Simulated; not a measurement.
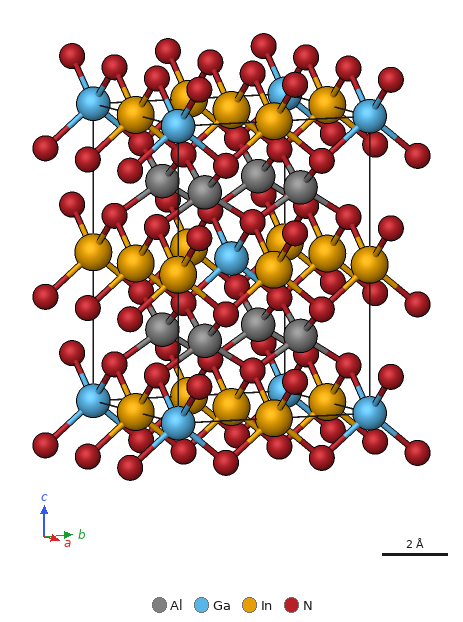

**Figure 1.** The structure as given in the input (ball-and-stick view of the cell 2 times as large as that of the calculation, set on its symmetry axes, seen slightly off an axis; bonded neighbours outside the cell are drawn too).

Geometry relaxation, with input and output: Al₄In₃GaN₈ (part 1 of 2)

- system: Al₄In₃GaN₈ (I-4m2, 16 atoms in the cell)
- method: DFT r2SCAN, scalar-relativistic, plane waves, PAW, no spin polarisation

The structure derives from a Materials Project entry. It belongs to a series of runs on one base structure; here: 3 of 4 Ga sites taken by In, cell and atoms relaxed.

Input
```yaml
crystal:
  lattice:
    - [-3.2533762447, -3.2533762447, -4.6451784995]
    - [3.2533762447, -3.2533762447, 4.6451784995]
    - [-3.2533762447, 3.2533762447, 4.6451784995]
  atoms:
    - { symbol: Al, position: [0.0, 0.0, 0.5] }
    - { symbol: Al, position: [0.0, 0.5, 0.0] }
    - { symbol: Al, position: [0.5, 0.0, 0.0] }
    - { symbol: Al, position: [0.5, 0.5, 0.5] }
    - { symbol: Ga, position: [1.0, 1.0, 0.0] }
    - { symbol: In, position: [0.0, 0.5, 0.5] }
    - { symbol: In, position: [0.5, 1.0, 0.5] }
    - { symbol: In, position: [0.5, 0.5, 0.0] }
    - { symbol: "N", position: [0.75, 0.8583800059, 0.6083800059] }
    - { symbol: "N", position: [0.75, 0.3583800059, 0.1083800059] }
    - { symbol: "N", position: [0.25, 0.8583800059, 0.1083800059] }
    - { symbol: "N", position: [0.25, 0.3583800059, 0.6083800059] }
    - { symbol: "N", position: [0.75, 0.8916199941, 0.1416199941] }
    - { symbol: "N", position: [0.75, 0.3916199941, 0.6416199941] }
    - { symbol: "N", position: [0.25, 0.8916199941, 0.6416199941] }
    - { symbol: "N", position: [0.25, 0.3916199941, 0.1416199941] }
basis:
  ecutwfc: 500
kpoints:
  mp_grid: { grid: [6, 6, 6] }
hamiltonian:
  xc: r2scan
scf:
  occupations: { method: gaussian, width: 0.02 }
output:
  forces: true
  stress: true
  eigenvalues: true
relax:
  adjacent_minimum: "off"
  f_tol: 0.015
  max_steps: 60
  cell: { stress_tol: 0.15 }
```

Launch command:
```bash
dft run input.yaml --threads 2 --pin off --max-ram 5120MiB --backend cpu --events-out ev --progress --plain --runs-dir out
```

What the program printed
```
Engine: dft, x86_64-unknown-linux-gnu
Pseudopotentials: kind: paw
Pseudopotential: Al, paw, valence charge 3, recommended cutoff 500 eV (meta_gga), Al.paw
Pseudopotential: Ga, paw, valence charge 13, recommended cutoff 500 eV (meta_gga), Ga.paw
Pseudopotential: In, paw, valence charge 13, recommended cutoff 500 eV (meta_gga), In.paw
Pseudopotential: N, paw, valence charge 5, recommended cutoff 500 eV (meta_gga), N.paw
Functional definition: r2SCAN
  parameter k0 = 0.174
  parameter k1 = 0.065
  parameter a1 = 4.9479
  exchange = r2scan_x(k0 = k0, k1 = k1, a1 = a1)
  correlation = r2scan_c
Crystal: 16 atoms, lattice volume = 196.667 Å³
Basis set: ecut = 500 eV, 4997 PW (Γ), exchange–correlation on 192×192×192 points (64 copies of the dense FFT grid, shifted against one another)
Bands: 68, of which v1, the nominal top of the filled ones, is band 52 counted from 1 (51 counted from 0)
Symmetry: 8 space group operations
Space group: I-4m2 (ITA 119), of the structure as read, at distance tolerance 5.8e-5 Å
k-points: 30 of 216 (time reversal used)
Non-local potential: Al, projectors of the file, l = 0: 2, l = 1: 2, l = 2: 1
Non-local potential: Ga, projectors of the file, l = 0: 2, l = 1: 2, l = 2: 3, l = 3: 1
Non-local potential: In, projectors of the file, l = 0: 2, l = 1: 2, l = 2: 2, l = 3: 2
Non-local potential: N, projectors of the file, l = 0: 2, l = 1: 2, l = 2: 1
PAW form: soft (Blöchl's): semilocal exchange-correlation on the pseudo side does not see the compensation charge
PAW frozen core: Al, regenerated for the run's functional (the file was generated under x = pbe(κ = 0.804, μ = 0.2195149727645171), c = pbe(β = 0.06672455060314922))
PAW frozen core: Ga, regenerated for the run's functional (the file was generated under x = pbe(κ = 0.804, μ = 0.2195149727645171), c = pbe(β = 0.06672455060314922))
PAW frozen core: In, regenerated for the run's functional (the file was generated under x = pbe(κ = 0.804, μ = 0.2195149727645171), c = pbe(β = 0.06672455060314922))
PAW frozen core: N, regenerated for the run's functional (the file was generated under x = pbe(κ = 0.804, μ = 0.2195149727645171), c = pbe(β = 0.06672455060314922))
PAW one-centre angular grid: Al, 302 points (default); XC on 160 Gauss nodes
PAW one-centre angular grid: Ga, 590 points (default); XC on 160 Gauss nodes
PAW one-centre angular grid: In, 590 points (default); XC on 289 of its mesh's 2783 points in the sphere
PAW one-centre angular grid: N, 302 points (default); XC on 160 Gauss nodes
Initial density: superposition of atomic densities (neutral atoms: chi_scale 0, normalization atom), corrected by the library's trained network
Initial wavefunctions: pseudopotential atomic-orbital guess
Functional: x = r2scan, c = r2scan; τ floored in thin density (d = 2e-4 eV/Å³)
SCF iter   1: F=—  HF=-25878.621667 eV  |F-HF|=—  |Δ(HF+E_count)|=         —  Δρ=8.61e-3  dr2=9.84e-2  dr2_τ=8.93e-1  ethr=1.77e-3  ⟨swp⟩=6.5  Hψ=8472  notcnv=0  defer=125
preconditioner: auto → Resta (q_TF=auto, 2.453 Å⁻¹)  ε∞=3.9  [insulator: Δε(μ)=1.816 eV  Ē_g=15.773 eV  σ=0.020 eV  W_gap=1.00  n_scr=58 (ndim 8)  ℏωp=27.0 eV  f_vac=0.000  D(μ)=0.00/eV (n_scr^D=0)  ε∞_Penn≈3.9]
SCF iter   2: F=—  HF=-25879.004888 eV  |F-HF|=—  |Δ(HF+E_count)|=   3.83e-1  Δρ=5.05e-3  dr2=3.73e-2  dr2_τ=8.58e-4  ethr=9.46e-5  ⟨swp⟩=3.0  Hψ=4396  notcnv=0  defer=247
SCF iter   3: F=—  HF=-25879.002229 eV  |F-HF|=—  |Δ(HF+E_count)|=   2.66e-3  Δρ=2.13e-3  dr2=5.41e-3  dr2_τ=8.04e-4  ethr=3.59e-5  ⟨swp⟩=2.8  Hψ=3576  notcnv=0  defer=247
SCF iter   4: F=—  HF=-25878.999625 eV  |F-HF|=—  |Δ(HF+E_count)|=   2.60e-3  Δρ=4.31e-4  dr2=2.19e-4  dr2_τ=4.24e-5  ethr=5.20e-6  ⟨swp⟩=2.0  Hψ=3532  notcnv=0  defer=247
SCF iter   5: F=—  HF=-25878.999668 eV  |F-HF|=—  |Δ(HF+E_count)|=   4.27e-5  Δρ=1.65e-4  dr2=6.83e-5  dr2_τ=4.02e-6  ethr=2.10e-7  ⟨swp⟩=2.0  Hψ=3260  notcnv=0  defer=247
SCF iter   6: F=—  HF=-25878.999555 eV  |F-HF|=—  |Δ(HF+E_count)|=   1.13e-4  Δρ=6.18e-5  dr2=5.76e-6  dr2_τ=7.65e-7  ethr=6.57e-8  ⟨swp⟩=2.0  Hψ=3158  notcnv=0  defer=247
SCF iter   7: F=—  HF=-25878.999557 eV  |F-HF|=—  |Δ(HF+E_count)|=   1.98e-6  Δρ=1.40e-5  dr2=3.09e-7  dr2_τ=1.28e-8  ethr=5.54e-9  ⟨swp⟩=2.5  Hψ=3532  notcnv=0  defer=247
SCF iter   8: F=-25878.999557 eV  HF=-25878.999557 eV  |F-HF|=2.95e-8  |Δ(HF+E_count)|=   1.21e-7  Δρ=5.36e-6  dr2=5.46e-8  dr2_τ=7.23e-9  ethr=9.62e-11  ⟨swp⟩=13.8  Hψ=9226  notcnv=0
SCF 1 converged in 8 iterations: F = -25878.999557 eV  dr2 = 5.46e-8
  greatest PAW one-centre occupation: 0.995 electrons in one spin orbital (limit 2), on the Ga atom at site 4 (counted from 0), in its partial waves of l = 2
relax step   1: F+E_penalty+E_count = -25878.99955730 eV  Δ(F+E_penalty+E_count) = +0.000e0 eV  max|allowed force component| = 1.666e0 eV/Å  Δτ_max = 0.0000 Å  P = +1.485 GPa  Ω = 196.667 Å³  (8 SCF iters, dr2 threshold 1.00e-7 eV, accepted)
Crystal: 16 atoms, lattice volume = 198.085 Å³
Basis set: ecut = 500 eV, 5013 PW (Γ), exchange–correlation on 192×192×192 points (64 copies of the dense FFT grid, shifted against one another)
Initial density: handed on by an earlier stage of this run
Initial wavefunctions: those handed on with the density
iter 1 solved again at ethr=6.84e-5 eV; its pass at ethr=3.10e-3 eV (dr2=7.12e-2 eV) is discarded
SCF iter   1: F=—  HF=-25879.339381 eV  |F-HF|=—  |Δ(HF+E_count)|=         —  Δρ=5.00e-3  dr2=7.23e-2  dr2_τ=5.09e-1  ethr=6.84e-5  ⟨swp⟩=4.7  Hψ=9579  notcnv=0  defer=1
preconditioner: auto → Resta (q_TF=auto, 2.451 Å⁻¹)  ε∞=4.0  [insulator: Δε(μ)=1.772 eV  Ē_g=15.587 eV  σ=0.020 eV  W_gap=1.00  n_scr=58 (ndim 8)  ℏωp=26.9 eV  f_vac=0.000  D(μ)=0.00/eV (n_scr^D=0)  ε∞_Penn≈4.0]
SCF iter   2: F=—  HF=-25879.373138 eV  |F-HF|=—  |Δ(HF+E_count)|=   3.38e-2  Δρ=2.56e-3  dr2=1.57e-2  dr2_τ=2.87e-4  ethr=6.84e-5  ⟨swp⟩=3.2  Hψ=3678  notcnv=0  defer=7
SCF iter   3: F=—  HF=-25879.369966 eV  |F-HF|=—  |Δ(HF+E_count)|=   3.17e-3  Δρ=6.19e-4  dr2=5.06e-4  dr2_τ=4.74e-5  ethr=1.51e-5  ⟨swp⟩=2.9  Hψ=3861  notcnv=0  defer=7
SCF iter   4: F=—  HF=-25879.369773 eV  |F-HF|=—  |Δ(HF+E_count)|=   1.93e-4  Δρ=2.52e-4  dr2=1.07e-4  dr2_τ=3.97e-6  ethr=4.87e-7  ⟨swp⟩=2.0  Hψ=3524  notcnv=0  defer=7
SCF iter   5: F=—  HF=-25879.369776 eV  |F-HF|=—  |Δ(HF+E_count)|=   2.53e-6  Δρ=9.42e-5  dr2=2.06e-5  dr2_τ=6.66e-7  ethr=1.03e-7  ⟨swp⟩=2.0  Hψ=3400  notcnv=0  defer=7
SCF iter   6: F=—  HF=-25879.369777 eV  |F-HF|=—  |Δ(HF+E_count)|=   1.44e-6  Δρ=3.71e-5  dr2=2.96e-6  dr2_τ=4.85e-7  ethr=1.98e-8  ⟨swp⟩=2.0  Hψ=3385  notcnv=0  defer=7
SCF iter   7: F=-25879.369777 eV  HF=-25879.369777 eV  |F-HF|=4.13e-8  |Δ(HF+E_count)|=   3.73e-7  Δρ=1.25e-5  dr2=3.10e-7  dr2_τ=2.16e-8  ethr=1.54e-9  ⟨swp⟩=8.5  Hψ=9304  notcnv=0
SCF 2 converged in 7 iterations: F = -25879.369777 eV  dr2 = 3.10e-7
relax step   2: F+E_penalty+E_count = -25879.36977693 eV  Δ(F+E_penalty+E_count) = -3.702e-1 eV  max|allowed force component| = 4.373e-1 eV/Å  Δτ_max = 0.0718 Å  P = -0.817 GPa  Ω = 198.085 Å³  energy of the carried Pulay correction = -4.238e-4 eV  (7 SCF iters, dr2 threshold 1.60e-6 eV, accepted)
Crystal: 16 atoms, lattice volume = 196.847 Å³
iter 1 solved again at ethr=2.44e-5 eV; its pass at ethr=3.10e-3 eV (dr2=2.53e-2 eV) is discarded
SCF iter   1: F=—  HF=-25879.411184 eV  |F-HF|=—  |Δ(HF+E_count)|=         —  Δρ=2.82e-3  dr2=2.56e-2  dr2_τ=1.01e-1  ethr=2.44e-5  ⟨swp⟩=5.2  Hψ=9153  notcnv=0  defer=1
preconditioner: auto → Resta (q_TF=auto, 2.453 Å⁻¹)  ε∞=4.0  [insulator: Δε(μ)=1.871 eV  Ē_g=15.657 eV  σ=0.020 eV  W_gap=1.00  n_scr=58 (ndim 8)  ℏωp=27.0 eV  f_vac=0.000  D(μ)=0.00/eV (n_scr^D=0)  ε∞_Penn≈4.0]
SCF iter   2: F=—  HF=-25879.416867 eV  |F-HF|=—  |Δ(HF+E_count)|=   5.68e-3  Δρ=1.36e-3  dr2=4.48e-3  dr2_τ=1.57e-4  ethr=2.44e-5  ⟨swp⟩=3.4  Hψ=3585  notcnv=0
SCF iter   3: F=—  HF=-25879.416095 eV  |F-HF|=—  |Δ(HF+E_count)|=   7.72e-4  Δρ=4.26e-4  dr2=3.10e-4  dr2_τ=3.01e-5  ethr=4.31e-6  ⟨swp⟩=2.0  Hψ=3681  notcnv=0
SCF iter   4: F=—  HF=-25879.415963 eV  |F-HF|=—  |Δ(HF+E_count)|=   1.33e-4  Δρ=1.58e-4  dr2=3.56e-5  dr2_τ=2.69e-6  ethr=2.98e-7  ⟨swp⟩=2.0  Hψ=3480  notcnv=0
SCF iter   5: F=—  HF=-25879.415962 eV  |F-HF|=—  |Δ(HF+E_count)|=   8.46e-7  Δρ=6.39e-5  dr2=6.65e-6  dr2_τ=3.28e-7  ethr=3.42e-8  ⟨swp⟩=2.7  Hψ=3962  notcnv=0
SCF iter   6: F=-25879.415965 eV  HF=-25879.415965 eV  |F-HF|=6.22e-8  |Δ(HF+E_count)|=   2.80e-6  Δρ=1.07e-5  dr2=1.64e-7  dr2_τ=1.69e-8  ethr=1.54e-9  ⟨swp⟩=9.1  Hψ=10148  notcnv=0
SCF 3 converged in 6 iterations: F = -25879.415965 eV  dr2 = 1.64e-7
relax step   3: F+E_penalty+E_count = -25879.41596481 eV  Δ(F+E_penalty+E_count) = -4.619e-2 eV  max|allowed force component| = 1.077e-1 eV/Å  Δτ_max = 0.0311 Å  P = +0.224 GPa  Ω = 196.847 Å³  energy of the carried Pulay correction = -5.414e-5 eV  (6 SCF iters, dr2 threshold 1.60e-6 eV, accepted)
Crystal: 16 atoms, lattice volume = 197.169 Å³
iter 1 solved again at ethr=3.67e-7 eV; its pass at ethr=3.10e-3 eV (dr2=3.81e-4 eV) is discarded
SCF iter   1: F=—  HF=-25879.418146 eV  |F-HF|=—  |Δ(HF+E_count)|=         —  Δρ=4.25e-4  dr2=4.29e-4  dr2_τ=2.18e-3  ethr=3.67e-7  ⟨swp⟩=4.4  Hψ=8449  notcnv=0  defer=1
preconditioner: auto → Resta (q_TF=auto, 2.452 Å⁻¹)  ε∞=4.0  [insulator: Δε(μ)=1.859 eV  Ē_g=15.637 eV  σ=0.020 eV  W_gap=1.00  n_scr=58 (ndim 8)  ℏωp=27.0 eV  f_vac=0.000  D(μ)=0.00/eV (n_scr^D=0)  ε∞_Penn≈4.0]
SCF iter   2: F=—  HF=-25879.418384 eV  |F-HF|=—  |Δ(HF+E_count)|=   2.38e-4  Δρ=2.17e-4  dr2=1.17e-4  dr2_τ=4.14e-6  ethr=3.67e-7  ⟨swp⟩=2.0  Hψ=3487  notcnv=0
SCF iter   3: F=—  HF=-25879.418371 eV  |F-HF|=—  |Δ(HF+E_count)|=   1.28e-5  Δρ=9.15e-5  dr2=1.55e-5  dr2_τ=2.77e-6  ethr=1.13e-7  ⟨swp⟩=2.0  Hψ=2760  notcnv=0
SCF iter   4: F=—  HF=-25879.418371 eV  |F-HF|=—  |Δ(HF+E_count)|=   3.48e-7  Δρ=2.81e-5  dr2=1.68e-6  dr2_τ=2.27e-7  ethr=1.49e-8  ⟨swp⟩=2.1  Hψ=2844  notcnv=0
SCF iter   5: F=-25879.418371 eV  HF=-25879.418371 eV  |F-HF|=6.46e-9  |Δ(HF+E_count)|=   3.07e-7  Δρ=9.68e-6  dr2=2.08e-7  dr2_τ=1.40e-8  ethr=6.97e-10  ⟨swp⟩=9.0  Hψ=9922  notcnv=0
SCF 4 converged in 5 iterations: F = -25879.418371 eV  dr2 = 2.08e-7
relax step   4: F+E_penalty+E_count = -25879.41837114 eV  Δ(F+E_penalty+E_count) = -2.406e-3 eV  max|allowed force component| = 6.963e-2 eV/Å  Δτ_max = 0.0047 Å  P = -0.037 GPa  Ω = 197.169 Å³  energy of the carried Pulay correction = -1.503e-4 eV  (5 SCF iters, dr2 threshold 7.25e-7 eV, accepted)
Crystal: 16 atoms, lattice volume = 197.157 Å³
iter 1 solved again at ethr=4.73e-8 eV; its pass at ethr=3.10e-3 eV (dr2=4.92e-5 eV) is discarded
SCF iter   1: F=—  HF=-25879.418579 eV  |F-HF|=—  |Δ(HF+E_count)|=         —  Δρ=1.66e-4  dr2=5.29e-5  dr2_τ=3.48e-4  ethr=4.73e-8  ⟨swp⟩=2.0  Hψ=6851  notcnv=0
preconditioner: auto → Resta (q_TF=auto, 2.452 Å⁻¹)  ε∞=4.0  [insulator: Δε(μ)=1.860 eV  Ē_g=15.640 eV  σ=0.020 eV  W_gap=1.00  n_scr=58 (ndim 8)  ℏωp=27.0 eV  f_vac=0.000  D(μ)=0.00/eV (n_scr^D=0)  ε∞_Penn≈4.0]
SCF iter   2: F=—  HF=-25879.418627 eV  |F-HF|=—  |Δ(HF+E_count)|=   4.78e-5  Δρ=8.43e-5  dr2=1.33e-5  dr2_τ=6.06e-7  ethr=4.73e-8  ⟨swp⟩=2.0  Hψ=3591  notcnv=0
SCF iter   3: F=—  HF=-25879.418625 eV  |F-HF|=—  |Δ(HF+E_count)|=   2.13e-6  Δρ=3.13e-5  dr2=1.96e-6  dr2_τ=3.64e-7  ethr=1.28e-8  ⟨swp⟩=2.0  Hψ=2760  notcnv=0
SCF iter   4: F=-25879.418625 eV  HF=-25879.418625 eV  |F-HF|=2.61e-8  |Δ(HF+E_count)|=   2.99e-8  Δρ=1.22e-5  dr2=1.94e-7  dr2_τ=4.67e-8  ethr=2.91e-10  ⟨swp⟩=7.0  Hψ=10065  notcnv=0
SCF 5 converged in 4 iterations: F = -25879.418625 eV  dr2 = 1.94e-7
relax step   5: F+E_penalty+E_count = -25879.41862476 eV  Δ(F+E_penalty+E_count) = -2.536e-4 eV  max|allowed force component| = 2.405e-2 eV/Å  Δτ_max = 0.0014 Å  P = -0.026 GPa  Ω = 197.157 Å³  energy of the carried Pulay correction = -1.468e-4 eV  (4 SCF iters, dr2 threshold 3.03e-7 eV, accepted)
Crystal: 16 atoms, lattice volume = 197.121 Å³
iter 1 solved again at ethr=8.72e-8 eV; its pass at ethr=3.10e-3 eV (dr2=9.07e-5 eV) is discarded
SCF iter   1: F=—  HF=-25879.418617 eV  |F-HF|=—  |Δ(HF+E_count)|=         —  Δρ=2.61e-4  dr2=9.10e-5  dr2_τ=5.06e-4  ethr=8.72e-8  ⟨swp⟩=2.7  Hψ=7837  notcnv=0
preconditioner: auto → Resta (q_TF=auto, 2.452 Å⁻¹)  ε∞=4.0  [insulator: Δε(μ)=1.860 eV  Ē_g=15.641 eV  σ=0.020 eV  W_gap=1.00  n_scr=58 (ndim 8)  ℏωp=27.0 eV  f_vac=0.000  D(μ)=0.00/eV (n_scr^D=0)  ε∞_Penn≈4.0]
SCF iter   2: F=—  HF=-25879.418822 eV  |F-HF|=—  |Δ(HF+E_count)|=   2.05e-4  Δρ=1.15e-4  dr2=1.43e-5  dr2_τ=1.89e-6  ethr=8.72e-8  ⟨swp⟩=2.0  Hψ=3600  notcnv=0
SCF iter   3: F=—  HF=-25879.418717 eV  |F-HF|=—  |Δ(HF+E_count)|=   1.05e-4  Δρ=5.29e-5  dr2=3.44e-6  dr2_τ=2.21e-7  ethr=1.37e-8  ⟨swp⟩=2.2  Hψ=3593  notcnv=0
SCF iter   4: F=—  HF=-25879.418717 eV  |F-HF|=—  |Δ(HF+E_count)|=   7.80e-7  Δρ=1.90e-5  dr2=6.20e-7  dr2_τ=1.24e-7  ethr=3.31e-9  ⟨swp⟩=2.4  Hψ=3014  notcnv=0
SCF iter   5: F=-25879.418717 eV  HF=-25879.418717 eV  |F-HF|=6.40e-10  |Δ(HF+E_count)|=   9.28e-9  Δρ=3.76e-6  dr2=2.61e-8  dr2_τ=9.33e-10  ethr=3.47e-11  ⟨swp⟩=6.7  Hψ=9934  notcnv=0
SCF 6 converged in 5 iterations: F = -25879.418717 eV  dr2 = 2.61e-8
relax step   6: F+E_penalty+E_count = -25879.41871749 eV  Δ(F+E_penalty+E_count) = -9.273e-5 eV  max|allowed force component| = 2.567e-3 eV/Å  Δτ_max = 0.0027 Å  P = +0.005 GPa  Ω = 197.121 Å³  energy of the carried Pulay correction = -1.360e-4 eV  (5 SCF iters, dr2 threshold 3.61e-8 eV, accepted)
Initial wavefunctions: pseudopotential atomic-orbital guess (no wavefunctions were taken with the density)
iter 1 solved again at ethr=4.19e-8 eV; its pass at ethr=3.10e-3 eV (dr2=4.36e-5 eV) is discarded
SCF iter   1: F=—  HF=-25879.418963 eV  |F-HF|=—  |Δ(HF+E_count)|=         —  Δρ=2.16e-5  dr2=4.92e-8  dr2_τ=2.65e-8  ethr=4.19e-8  ⟨swp⟩=5.8  Hψ=15378  notcnv=0
preconditioner: auto → Resta (q_TF=auto, 2.452 Å⁻¹)  ε∞=4.0  [insulator: Δε(μ)=1.859 eV  Ē_g=15.641 eV  σ=0.020 eV  W_gap=1.00  n_scr=58 (ndim 8)  ℏωp=27.0 eV  f_vac=0.000  D(μ)=0.00/eV (n_scr^D=0)  ε∞_Penn≈4.0]
SCF iter   2: F=—  HF=-25879.418862 eV  |F-HF|=—  |Δ(HF+E_count)|=   1.01e-4  Δρ=1.09e-5  dr2=1.42e-8  dr2_τ=6.57e-8  ethr=4.73e-11  ⟨swp⟩=2.3  Hψ=3656  notcnv=0
SCF iter   3: F=-25879.418863 eV  HF=-25879.418863 eV  |F-HF|=2.04e-10  |Δ(HF+E_count)|=   1.10e-6  Δρ=8.36e-7  dr2=1.28e-9  dr2_τ=2.28e-10  ethr=1.38e-12  ⟨swp⟩=5.9  Hψ=9392  notcnv=0
SCF 7 converged in 3 iterations: F = -25879.418863 eV  dr2 = 1.28e-9
relax step   7: F+E_penalty+E_count = -25879.41886299 eV  Δ(F+E_penalty+E_count) = -1.455e-4 eV  max|allowed force component| = 2.562e-3 eV/Å  Δτ_max = 0.0000 Å  P = +0.005 GPa  Ω = 197.121 Å³  stress off target by 5.42e-3 GPa  SCF on the basis re-selected at this cell (its energy is not comparable with the rows above)  (3 SCF iters)
```

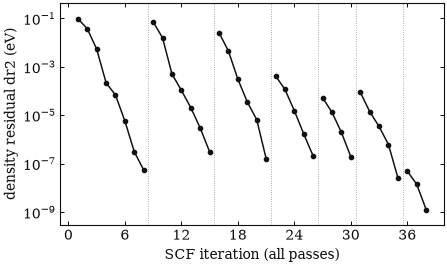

**Figure 2.** Convergence of the self-consistent field: density residual dr2 against the SCF iteration. The dotted lines part the SCF passes of the relaxation: geometry steps, rejected trials and re-solves on a re-selected basis. The 7 passes take 3 to 8 iterations each, 38 in all.

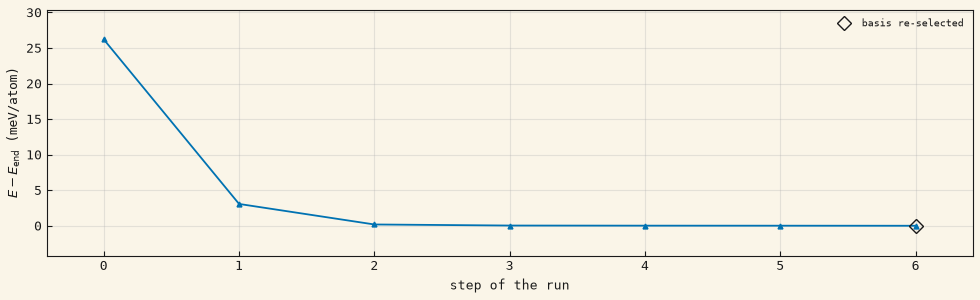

**Figure 3.** Progress of the relaxation, step by step (the first geometry is step 0 here and step 1 in the log).

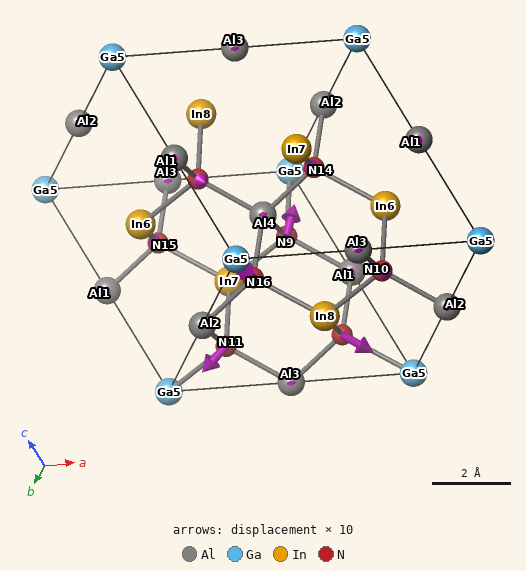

**Figure 4.** The starting structure with the displacements as pink arrows, magnified 10 times (ball-and-stick view of the cell of the calculation, seen at an oblique angle). Over 5 geometry steps the energy falls by 26.2 meV per atom. Largest force component: 1.7 eV/Å at the start, 0.0026 eV/Å at the end. Pressure: 1.49 GPa at the start and 0.01 GPa at the end. The largest moves relative to the cell, 0.095 Å, are those of N9, N11, N13 and N16. Largest moves by element: N 0.095 Å, Al 0.009 Å, In 0.005 Å. Ga stays in place. The volume changes by +0.2 %, with a = b = c 6.538 → 6.540 Å (0.0 %), α 89.5° → 89.6°, β 120.3° → 120.2°, γ 120.3° → 120.2°. Among the contacts that change: Ga5–N11 2.092 → 2.002 Å, In7–N11 2.092 → 2.140 Å, Al1–N13 1.913 → 1.943 Å, Al1–N12 1.913 → 1.889 Å. Among the angles that change: N11–Al2–N16 106.1° → 111.0°, N13–In8–N16 102.1° → 106.6°, Al2–N11–Ga5 109.3° → 112.0°. The space group stays I-4m2 (No. 119). A last SCF at the same geometry on a re-selected plane-wave basis shifts the energy by next to nothing (0.0 meV per atom). (Atoms are counted from 1 in the order of the input.)

The r2SCAN cell relaxation behind this (16 atoms in its input) took 3.1 min (wall time) on 2 threads of Intel Xeon 6975P-C (Granite Rapids), with a peak memory of 1.1 GiB. The host was shared with other jobs. The program was a development build.
